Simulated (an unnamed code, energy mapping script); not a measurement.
# CrI2 monolayer: exchange couplings from total energies (strain in the xy plane -4 %)

Aim: the exchange couplings of CrI2 monolayer from the energies of a few collinear orders, and the ordering temperature that they give.

Calculated with the unnamed code; LDA with U = 2.45 eV on Cr d, ortho-atomic projectors; plane waves, U on orthogonalised atomic orbitals unless named otherwise, collinear spin, no spin–orbit coupling.

### 1. Starting point

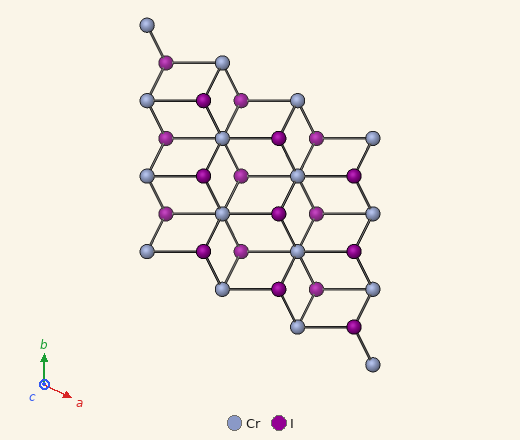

The cell as given, from above (chromium light blue, iodine purple). 3×3×1 cells are drawn. Some periodic images of atoms are drawn too.

The cell holds 3 atoms: 1 Cr and 2 I. Its edges and angles: a = 4.226 Å, b = 3.789 Å, c = 18.266 Å, α = 90.0°, β = 90.0°, γ = 116.6°. It derives from CrI2. one layer cut from the bulk crystal, unrelaxed, 15 A of vacuum. Vacuum lies along c.

The cell comes from a database of computed structures, and need not be the one that the compound takes in experiment.

This cell differs from the given one by: strain in the xy plane -4 %. Atoms follow the cell and are not relaxed.

A Hubbard U penalises fractional filling of the shell. It raises the cost of virtual hops to the neighbours, so couplings that rest on such hops usually weaken.

### 2. Seed run in the crystal's own cell

A corrected shell can settle in several orbital fillings. One parallel run, with an occupation width a fifth wider than the orders use, therefore is to supply the occupation matrices. All orders start from them.

File input.yaml:

```yaml
crystal:
  lattice:
    - [4.2264450461, 5.57e-08, 0.0]
    - [-1.6984943261, 3.3870787574, 0.0]
    - [0.0, 0.0, 18.26583]
  atoms:
    - { symbol: Cr, position: [0.0, 0.0, 0.5], spin: 3.0 }
    - { symbol: I, position: [0.250276, 0.625138, 0.410603] }
    - { symbol: I, position: [0.749724, 0.374862, 0.589397] }
magnetization:
  spin_polarized: true
kpoints:
  mp_grid: { grid: [8, 8, 1] }
hamiltonian:
  xc: lda
  hubbard:
    sites: [{ species: Cr, l: d, u_eff: 2.45 }]
    projectors: ortho-atomic
scf:
  occupations: { method: fermi_dirac, width: 0.036 }
output:
  eigenvalues: true
```

Run with:

```bash
dft run input.yaml --threads 4 --pin off --max-ram 8192MiB --backend cpu --events-out ev --progress --plain --runs-dir out
```

Numbers of over 12 decimals in the logs are rounded to 6 here.

What it wrote:

```text
Engine: dft, aarch64-unknown-linux-gnu
Pseudopotentials: kind: paw
Pseudopotential: Cr, paw, valence charge 14, recommended cutoff 420 eV (normal), Cr.paw
Pseudopotential: I, paw, valence charge 17, recommended cutoff 420 eV (normal), I.paw
Functional definition: SPW92
  exchange = slater_x
  correlation = pw_c
Crystal: 3 atoms, lattice volume = 261.481 Å³
Basis set: ecut = 420 eV, 5075 PW (Γ)
Bands: 31, of which v1, the nominal top of the filled ones, is band 24 counted from 1 (23 counted from 0)
Symmetry: 4 space group operations
Space group: C2/m (ITA 12), of the structure as read, at distance tolerance 6.4e-5 Å
Magnetic group: BNS 12.58 (UNI 65), of the structure as read, at distance tolerance 6.4e-5 Å
k-points: 21 of 64
Non-local potential: Cr, projectors of the file, l = 0: 3, l = 1: 2, l = 2: 3, l = 3: 1
Non-local potential: I, projectors of the file, l = 0: 2, l = 1: 2, l = 2: 2, l = 3: 2
PAW form: soft (Blöchl's): semilocal exchange-correlation on the pseudo side does not see the compensation charge
PAW frozen core: Cr, regenerated for the run's functional, and the local potential with it (the file was generated under x = pbe(κ = 0.804, μ = 0.219515), c = pbe(β = 0.066725))
PAW frozen core: I, regenerated for the run's functional, and the local potential with it (the file was generated under x = pbe(κ = 0.804, μ = 0.219515), c = pbe(β = 0.066725))
PAW one-centre angular grid: Cr, 590 points (default); XC on 64 Gauss nodes
PAW one-centre angular grid: I, 590 points (default); XC on 64 Gauss nodes
Initial density: superposition of atomic densities (neutral atoms: chi_scale 0, normalization atom)
Starting moments: Σ|m| = 3 μB on 1 of 3 sites
Initial wavefunctions: pseudopotential atomic-orbital guess
Functional: x = slater, c = lda
SCF iter   1: F=—  HF=-18033.629590 eV  |F-HF|=—  |Δ(HF+E_count)|=         —  Δρ=2.02e-2 (↑1.67e-2 ↓2.02e-2)  dr2=2.25e0  dr2_m=3.51e-1  M=4.000 μB ∫|m|=4.135 μB  β_m=1.00  ethr=3.10e-3  ⟨swp⟩=11.2  Hψ=7373  notcnv=0
preconditioner: auto → Resta (q_TF=auto, 2.057 Å⁻¹)  ε∞=2.3  [insulator: Δε(μ)=0.169 eV  Ē_g=8.976 eV  σ=0.036 eV  W_gap=0.79  n_scr=44 (ndim 8)  ℏωp=10.3 eV  f_vac=0.624  D(μ)=0.28/eV (n_scr^D=2)  ε∞_Penn≈2.3  vacuum switching on, ρ_ref=5.8e-3 e/Å³]
spin=Collinear: Resta preconditioning applied to the charge; magnetization (m = ρ↑ − ρ↓) channel mixes plain (no charge-response kernel on spin).
SCF iter   2: F=—  HF=-18033.675110 eV  |F-HF|=—  |Δ(HF+E_count)|=   4.55e-2  Δρ=7.29e-3 (↑7.29e-3 ↓7.26e-3)  dr2=2.06e-1  dr2_m=7.40e-2  M=4.000 μB ∫|m|=4.349 μB  β_m=1.00  ethr=3.10e-3  ⟨swp⟩=3.0  Hψ=2708  notcnv=0  defer=65
[...]
SCF iter   9: F=—  HF=-18033.968975 eV  |F-HF|=—  |Δ(HF+E_count)|=   1.31e-5  Δρ=6.22e-5 (↑6.22e-5 ↓1.18e-5)  dr2=1.08e-5  dr2_m=3.00e-6  M=4.000 μB ∫|m|=4.336 μB  β_m=0.86  ethr=1.32e-7  ⟨swp⟩=2.5  Hψ=1981  notcnv=0  defer=70
SCF iter  10: F=—  HF=-18033.968977 eV  |F-HF|=—  |Δ(HF+E_count)|=   1.83e-6  Δρ=1.78e-5 (↑1.78e-5 ↓2.78e-6)  dr2=7.95e-7  dr2_m=1.83e-7  M=4.000 μB ∫|m|=4.335 μB  β_m=0.84  ethr=2.26e-8  ⟨swp⟩=2.0  Hψ=1463  notcnv=0  defer=70
iter 11 did not close the SCF: its close was put off for the exchange–correlation potential of the local minority spin (scf_convergence_deferred on its scf_iter line)
SCF iter  11: F=-18033.968977 eV  HF=-18033.968977 eV  |F-HF|=1.90e-8  |Δ(HF+E_count)|=   1.30e-7  Δρ=2.42e-6 (↑2.42e-6 ↓8.51e-7)  dr2=2.05e-8  dr2_m=3.57e-9  M=4.000 μB ∫|m|=4.335 μB  β_m=0.82  ethr=2.08e-10  ⟨swp⟩=7.7  Hψ=5321  notcnv=0
SCF iter  12: F=-18033.968977 eV  HF=-18033.968977 eV  |F-HF|=2.91e-11  |Δ(HF+E_count)|=   2.03e-8  Δρ=1.21e-7 (↑1.08e-7 ↓1.21e-7)  dr2=6.42e-11  dr2_m=1.12e-11  M=4.000 μB ∫|m|=4.335 μB  ethr=4.28e-11  ⟨swp⟩=1.8  Hψ=4238  notcnv=0
SCF 1 converged in 12 iterations: F = -18033.968977 eV  dr2 = 6.42e-11
[...]
SCF converged after 12 iterations
Magnetization: 4.0000 μB (26.0000 up, 22.0000 down)
Absolute magnetization: 4.3359 μB (∫|ρ↑−ρ↓|, with the PAW one-centre terms)
Spin contamination: 0.0775 ħ² per cell (⟨S²⟩ above its minimum at these occupations)
Per-site moments (μB) at R_I (Å): [(3.635526, 1.102985), (-0.045279, 1.102985), (-0.045279, 1.102985)]
Free energy (F): -18033.968977 eV
Harris-Foulkes:  -18033.968977 eV  (|F-HF|=2.91e-11)
Internal energy: -18033.968976 eV  (E = F + TS)
E sigma→0 (E₀):  -18033.968976 eV
Entropy (-TS):   -0.000001 eV (-0.000 meV/atom)
Fermi energy:    -0.308467 eV
--- Per-component energies (eV) ---
  E_band       = -1412.808321
  E_kinetic    = 722.540057
  E_local      = -28744.678207  (includes V_loc(G=0)·N_el)
  E_nonlocal   = -80.448556
  E_hartree    = 14106.620071
  E_xc         = -390.586998
  E_vxc        = -431.773426  (∫ρ·V_xc dr)
  E_hubbard    = 0.789601  (on-site DFT+U / exact-exchange correction)
  E_vhub       = -4.350330  (the Hubbard potential's part of the band-sum identity)
  E_paw        = -10466.537327  (= ΣΔE_a)
  E_vpaw       = -1087.338488  (= ΣTr[D̂ρ^β])
  E_aug_tail   = 0.000478  (compensation charges beyond the density's cutoff)
  E_ewald      = 6816.404351
  E_core_change = 1.927555  (= ΣΔE_core)
  E_smearing   = -0.000001  (= −TS)
  E_closure    = -0.000000  (closes the sum)
  Σ components = -18033.968977   (vs F -18033.968977, Δ=0.00e0)
--- Band table (eV; the first three rows and the last of 42) ---
  k-point 0 ↑: bands = [... 20 lower, -2.7284, -2.7194, -2.4326, -1.8575, -1.7627, -0.6678, 0.8872, 2.8573, ... 3 higher]
  k-point 1 ↑: bands = [... 20 lower, -3.0111, -2.5795, -2.5332, -1.9437, -1.6713, -0.8714, 0.4172, 3.3637, ... 3 higher]
  k-point 2 ↑: bands = [... 20 lower, -3.3673, -2.7298, -2.6309, -2.1117, -1.6630, -1.0510, 0.1833, 3.5152, ... 3 higher]
  k-point 20 ↓: bands = [... 20 lower, -2.6700, -2.3191, 1.4225, 2.7062, 3.0427, 3.1246, 3.3957, 3.9627, ... 3 higher]
Occupation matrices written to <dir>
```

The job ended after 8.3 s (4 threads of Arm Neoverse V2, shared host; peak memory 0.73 GiB).

In the SCF lines HF is the Harris–Foulkes energy and dr2 the Hartree energy of the density residual, in eV; the loop may stop once dr2 is under the threshold and the program's other checks hold. Hψ counts applications of the Hamiltonian.

Numbers from this step:

- final state: ferromagnetic
- electrons in the corrected shells: 4.840 e
- largest moment: 3.636 μB

### 3. Parallel start in cell A (6 atoms)

Each cell gets its own parallel run on the same mesh, so that most of the mesh error cancels in the differences.

File input.yaml:

```yaml
crystal:
  lattice:
    - [4.2264450461, 5.57e-08, 0.0]
    - [-3.3969886522, 6.7741575149, 0.0]
    - [0.0, 0.0, 18.26583]
  atoms:
    - { symbol: Cr, position: [0.0, 0.0, 0.5], spin: 3.0 }
    - { symbol: Cr, position: [0.0, 0.5, 0.5], spin: 3.0 }
    - { symbol: I, position: [0.250276, 0.312569, 0.410603] }
    - { symbol: I, position: [0.250276, 0.812569, 0.410603] }
    - { symbol: I, position: [0.749724, 0.187431, 0.589397] }
    - { symbol: I, position: [0.749724, 0.687431, 0.589397] }
magnetization:
  spin_polarized: true
kpoints:
  mp_grid: { grid: [7, 4, 1] }
hamiltonian:
  xc: lda
  hubbard:
    sites:
      - { species: Cr, l: d, u_eff: 2.45 }
      - { site: 0, l: d, u_eff: 2.45, starting_ns: [{ spin: up, occupation_matrix: cr1_major }, { spin: down, occupation_matrix: cr1_minor }] }
      - { site: 1, l: d, u_eff: 2.45, starting_ns: [{ spin: up, occupation_matrix: cr1_major }, { spin: down, occupation_matrix: cr1_minor }] }
    projectors: ortho-atomic
    occupation_matrices:
      cr1_major:
        matrix:
          - [0.993, -0.002, -0.001, 0.0, 0.001]
          - [-0.002, 0.907, 0.161, -0.08, 0.066]
          - [-0.001, 0.161, 0.667, 0.167, -0.122]
          - [0.0, -0.08, 0.167, 0.909, 0.06]
          - [0.001, 0.066, -0.122, 0.06, 0.945]
      cr1_minor:
        matrix:
          - [0.044, 0.008, 0.004, 0.002, 0.002]
          - [0.008, 0.084, -0.044, 0.02, -0.031]
          - [0.004, -0.044, 0.149, -0.058, 0.036]
          - [0.002, 0.02, -0.058, 0.074, -0.011]
          - [0.002, -0.031, 0.036, -0.011, 0.068]
scf:
  occupations: { method: fermi_dirac, width: 0.03 }
output:
  eigenvalues: true
```

What it wrote:

```text
[...]
Crystal: 6 atoms, lattice volume = 522.962 Å³
Basis set: ecut = 420 eV, 10177 PW (Γ)
Bands: 62, of which v1, the nominal top of the filled ones, is band 48 counted from 1 (47 counted from 0)
Symmetry: 4 space group operations
[...]
k-points: 15 of 28
[...]
Starting moments: Σ|m| = 6 μB on 2 of 6 sites
[...]
SCF iter   1: F=—  HF=-36068.297177 eV  |F-HF|=—  |Δ(HF+E_count)|=         —  Δρ=2.05e-2 (↑1.86e-2 ↓2.05e-2)  dr2=5.37e0  dr2_m=7.22e-1  M=8.000 μB ∫|m|=8.158 μB  β_m=1.00  ethr=3.10e-3  ⟨swp⟩=12.0  Hψ=9633  notcnv=0  defer=10
[...]
SCF iter  14: F=-36067.937963 eV  HF=-36067.937963 eV  |F-HF|=2.62e-10  |Δ(HF+E_count)|=   5.76e-9  Δρ=1.08e-7 (↑1.08e-7 ↓4.86e-8)  dr2=2.22e-10  dr2_m=1.12e-11  M=8.000 μB ∫|m|=8.670 μB  ethr=1.96e-12  ⟨swp⟩=1.0  Hψ=5474  notcnv=0
SCF 1 converged in 14 iterations: F = -36067.937963 eV  dr2 = 2.22e-10
[...]
SCF converged after 14 iterations
an eigenvalue changed by more than its tolerance at an iteration that met the thresholds in force, so the SCF went on 3 times, its first undamped step at iteration 12: the last check found none over its tolerance
Magnetization: 8.0000 μB (52.0000 up, 44.0000 down)
Absolute magnetization: 8.6718 μB (∫|ρ↑−ρ↓|, with the PAW one-centre terms)
[...]
Per-site moments (μB) at R_I (Å): [(3.635529, 1.102985), (3.635529, 1.102985), (-0.045282, 1.102985), (-0.045282, 1.102985), (-0.045282, 1.102985), (-0.045282, 1.102985)]
Free energy (F): -36067.937963 eV
[...]
Internal energy: -36067.937963 eV  (E = F + TS)
E sigma→0 (E₀):  -36067.937963 eV
Entropy (-TS):   -0.000000 eV (-0.000 meV/atom)
Fermi energy:    -0.299543 eV
[...]
--- Specified on-site occupations, and those of the state reported ---
  electrons in the specified blocks: 9.6800 specified, 9.6809 found
  site 0 (l=d) ↓: largest change of an orbital's occupation 0.0010; electrons 0.4190 specified, 0.4199 found; spectral distance 0.0006
[...]
site 1 (l=d) ↑: largest change of an orbital's occupation 0.0008; electrons 4.4210 specified, 4.4205 found; spectral distance 0.0005
[...]
--- Band table (eV; the first three rows and the last of 30) ---
  k-point 0 ↑: bands = [... 44 lower, -2.7194, -2.6590, -2.4326, -2.3379, -1.8575, -1.7627, -0.7907, -0.6678, ... 10 higher]
  k-point 1 ↑: bands = [... 44 lower, -2.5796, -2.5332, -2.3746, -2.0710, -1.9437, -1.6713, -0.8715, -0.8714, ... 10 higher]
  k-point 2 ↑: bands = [... 44 lower, -2.6310, -2.6310, -2.1117, -2.1117, -1.6630, -1.6630, -1.0510, -1.0510, ... 10 higher]
  k-point 14 ↓: bands = [... 44 lower, 1.8171, 2.2818, 2.4395, 2.5839, 2.6683, 2.8449, 2.9329, 3.0430, ... 10 higher]
Occupation matrices written to <dir>
```

It took 28 s on 4 threads; peak memory 1.5 GiB.

Spin moment in the sphere by atom:

```csv
atom,spin moment in the sphere (μB)
Cr1,3.64
Cr2,3.64
I3,-0.05
I4,-0.05
I5,-0.05
I6,-0.05
```

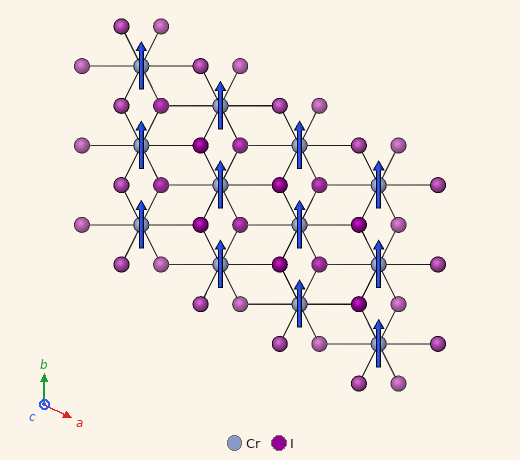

Spin moment in the sphere as arrows, the longest 3.64 μB. Up and down stand for the sign. Arrows give size and sign along the axis of quantisation, drawn up and down the page. 3×1×1 cells are drawn. Some periodic images of atoms are drawn too.

The run ends ferromagnetic.

### 4. Order 2: compensated +−, cell A of 6 atoms

This order reverses 2 of the 2 neighbours at 3.79 Å, 2 of the 4 neighbours at 4.23 Å and 2 of the 4 neighbours at 6.83 Å, counted for an average magnetic atom.

Changes to input.yaml since step 3:

```diff
@@ -7,3 +7,3 @@
     - { symbol: Cr, position: [0.0, 0.0, 0.5], spin: 3.0 }
-    - { symbol: Cr, position: [0.0, 0.5, 0.5], spin: 3.0 }
+    - { symbol: Cr, position: [0.0, 0.5, 0.5], spin: -3.0 }
     - { symbol: I, position: [0.250276, 0.312569, 0.410603] }
@@ -22,3 +22,3 @@
       - { site: 0, l: d, u_eff: 2.45, starting_ns: [{ spin: up, occupation_matrix: cr1_major }, { spin: down, occupation_matrix: cr1_minor }] }
-      - { site: 1, l: d, u_eff: 2.45, starting_ns: [{ spin: up, occupation_matrix: cr1_major }, { spin: down, occupation_matrix: cr1_minor }] }
+      - { site: 1, l: d, u_eff: 2.45, starting_ns: [{ spin: up, occupation_matrix: cr1_minor }, { spin: down, occupation_matrix: cr1_major }] }
     projectors: ortho-atomic
```

What it wrote:

```text
[...]
Crystal: 6 atoms, lattice volume = 522.962 Å³
Basis set: ecut = 420 eV, 10177 PW (Γ)
Bands: 62, of which v1, the nominal top of the filled ones, is band 48 counted from 1 (47 counted from 0)
Symmetry: 2 space group operations
[...]
k-points: 15 of 28
[...]
Starting moments: Σ|m| = 6 μB on 2 of 6 sites
Starting magnetic order: antiferromagnet; a translation exchanges its spin sublattices: spin-degenerate at every k-point
[...]
SCF iter   1: F=—  HF=-36068.379552 eV  |F-HF|=—  |Δ(HF+E_count)|=         —  Δρ=1.95e-2 (↑1.95e-2 ↓1.95e-2)  dr2=5.57e0  dr2_m=6.83e-1  M=0.000 μB ∫|m|=7.934 μB  β_m=1.00  ethr=3.10e-3  ⟨swp⟩=9.3  Hψ=4520  notcnv=0  defer=28
[...]
SCF iter  12: F=-36067.960710 eV  HF=-36067.960710 eV  |F-HF|=2.84e-10  |Δ(HF+E_count)|=   3.27e-9  Δρ=2.29e-7 (↑2.29e-7 ↓2.29e-7)  dr2=4.80e-10  dr2_m=8.68e-11  M=0.000 μB ∫|m|=8.557 μB  ethr=9.68e-12  ⟨swp⟩=1.7  Hψ=2667  notcnv=0
SCF 1 converged in 12 iterations: F = -36067.960710 eV  dr2 = 4.80e-10
[...]
SCF converged after 12 iterations
Magnetization: 0.0000 μB (48.0000 up, 48.0000 down)
Absolute magnetization: 8.5558 μB (∫|ρ↑−ρ↓|, with the PAW one-centre terms)
[...]
Per-site moments (μB) at R_I (Å): [(3.612214, 1.102985), (-3.612214, 1.102985), (-0.011403, 1.102985), (0.011403, 1.102985), (0.011403, 1.102985), (-0.011403, 1.102985)]
Free energy (F): -36067.960710 eV
[...]
Internal energy: -36067.960710 eV  (E = F + TS)
E sigma→0 (E₀):  -36067.960710 eV
Fermi energy:    -0.446930 eV
[...]
--- Specified on-site occupations, and those of the state reported ---
  electrons in the specified blocks: 9.6800 specified, 9.6985 found
[...]
--- Band table (eV; the first three rows and the last of 30) ---
  k-point 0 ↑: bands = [... 44 lower, -1.8764, -1.8391, -1.7277, -1.0242, 0.7728, 2.0271, 2.1505, 2.6003, ... 10 higher]
  k-point 1 ↑: bands = [... 44 lower, -2.1977, -2.0101, -1.6539, -1.0264, 0.4363, 2.1350, 2.2850, 2.5960, ... 10 higher]
  k-point 2 ↑: bands = [... 44 lower, -2.3241, -2.0801, -1.6243, -1.0420, 0.1837, 2.1192, 2.3913, 2.4022, ... 10 higher]
  k-point 14 ↓: bands = [... 44 lower, -2.3606, -2.2319, -2.1025, -1.1733, 0.3865, 2.1484, 2.5104, 2.5516, ... 10 higher]
Occupation matrices written to <dir>
```

Elapsed: 11 s, on 4 threads; peak memory 1.5 GiB.

Spin moment in the sphere by atom:

```csv
atom,spin moment in the sphere (μB)
Cr1,3.61
Cr2,-3.61
I3,-0.01
I4,0.01
I5,0.01
I6,-0.01
```

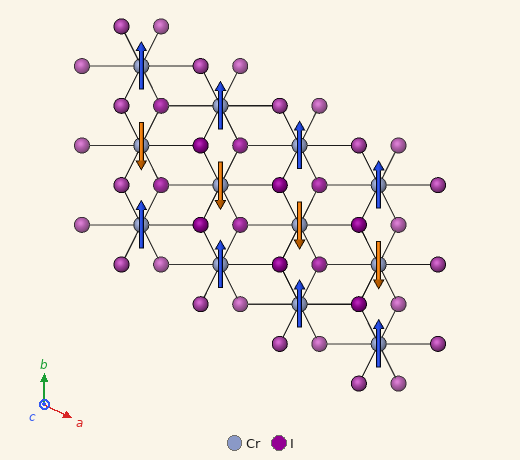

Spin moment in the sphere as arrows, the longest 3.61 μB. Up and down stand for the sign. Arrows give size and sign along the axis of quantisation, drawn up and down the page. The two directions have two colours. 3×1×1 cells are drawn. Some periodic images of atoms are drawn too.

The run ends antiferromagnetic, 11.37 meV a magnetic atom below the parallel order of its cell.

### 5. Parallel start in cell B (6 atoms)

The parallel order again, as the reference for this cell.

This run holds the same structure in another cell (a 4.226 → 8.453 Å, b 7.578 → 3.789 Å).

File input.yaml:

```yaml
crystal:
  lattice:
    - [8.4528900922, 1.114e-07, 0.0]
    - [-1.6984943261, 3.3870787574, 0.0]
    - [0.0, 0.0, 18.26583]
  atoms:
    - { symbol: Cr, position: [0.0, 0.0, 0.5], spin: 3.0 }
    - { symbol: Cr, position: [0.5, 0.0, 0.5], spin: 3.0 }
    - { symbol: I, position: [0.125138, 0.625138, 0.410603] }
    - { symbol: I, position: [0.625138, 0.625138, 0.410603] }
    - { symbol: I, position: [0.374862, 0.374862, 0.589397] }
    - { symbol: I, position: [0.874862, 0.374862, 0.589397] }
magnetization:
  spin_polarized: true
kpoints:
  mp_grid: { grid: [4, 8, 1] }
hamiltonian:
  xc: lda
  hubbard:
    sites:
      - { species: Cr, l: d, u_eff: 2.45 }
      - { site: 0, l: d, u_eff: 2.45, starting_ns: [{ spin: up, occupation_matrix: cr1_major }, { spin: down, occupation_matrix: cr1_minor }] }
      - { site: 1, l: d, u_eff: 2.45, starting_ns: [{ spin: up, occupation_matrix: cr1_major }, { spin: down, occupation_matrix: cr1_minor }] }
    projectors: ortho-atomic
    occupation_matrices:
      cr1_major:
        matrix:
          - [0.993, -0.002, -0.001, 0.0, 0.001]
          - [-0.002, 0.907, 0.161, -0.08, 0.066]
          - [-0.001, 0.161, 0.667, 0.167, -0.122]
          - [0.0, -0.08, 0.167, 0.909, 0.06]
          - [0.001, 0.066, -0.122, 0.06, 0.945]
      cr1_minor:
        matrix:
          - [0.044, 0.008, 0.004, 0.002, 0.002]
          - [0.008, 0.084, -0.044, 0.02, -0.031]
          - [0.004, -0.044, 0.149, -0.058, 0.036]
          - [0.002, 0.02, -0.058, 0.074, -0.011]
          - [0.002, -0.031, 0.036, -0.011, 0.068]
scf:
  occupations: { method: fermi_dirac, width: 0.03 }
output:
  eigenvalues: true
```

What it wrote:

```text
[...]
k-point 1 ↑: bands = [... 44 lower, -2.5332, -2.4576, -2.3033, -2.1770, -1.9437, -1.6713, -1.0028, -0.8714, ... 10 higher]
  k-point 2 ↑: bands = [... 44 lower, -2.6310, -2.3990, -2.2778, -2.1567, -2.1117, -1.6630, -1.1279, -1.0510, ... 10 higher]
  k-point 17 ↓: bands = [... 44 lower, 2.3542, 2.3542, 2.6461, 2.6461, 2.6977, 2.6977, 3.0138, 3.0138, ... 10 higher]
Occupation matrices written to <dir>
[key lines of the parts left out:]
SCF converged after 14 iterations
Magnetization: 8.0000 μB (52.0000 up, 44.0000 down)
Free energy (F): -36067.937953 eV
Fermi energy:    -0.301955 eV
```

It took 37 s on 4 threads; peak memory 1.6 GiB; 2.3 min of CPU time.

The run ends ferromagnetic. For each magnetic atom its energy differs from the parallel run of the first cell by 0.01 meV, an error that one common reference would have brought in.

[end of part 1 of 3]

[Logs and program files are shortened in this print: banners, set-up blocks, solver, clock and traceback lines can be left out without a mark of their own.]

[Logs are printed without paths, hosts, clocks, repeated set-up lines and the standing remarks that a program may print on its own settings, such as how far it seeks lower states.]

[Hosts, paths, dates, database ids (printed as entryN), source tags and the programs' standing remarks are cut or masked in the printed files.]

[Where a cell is said to come from a database of computed structures, the database is the Materials Project.]
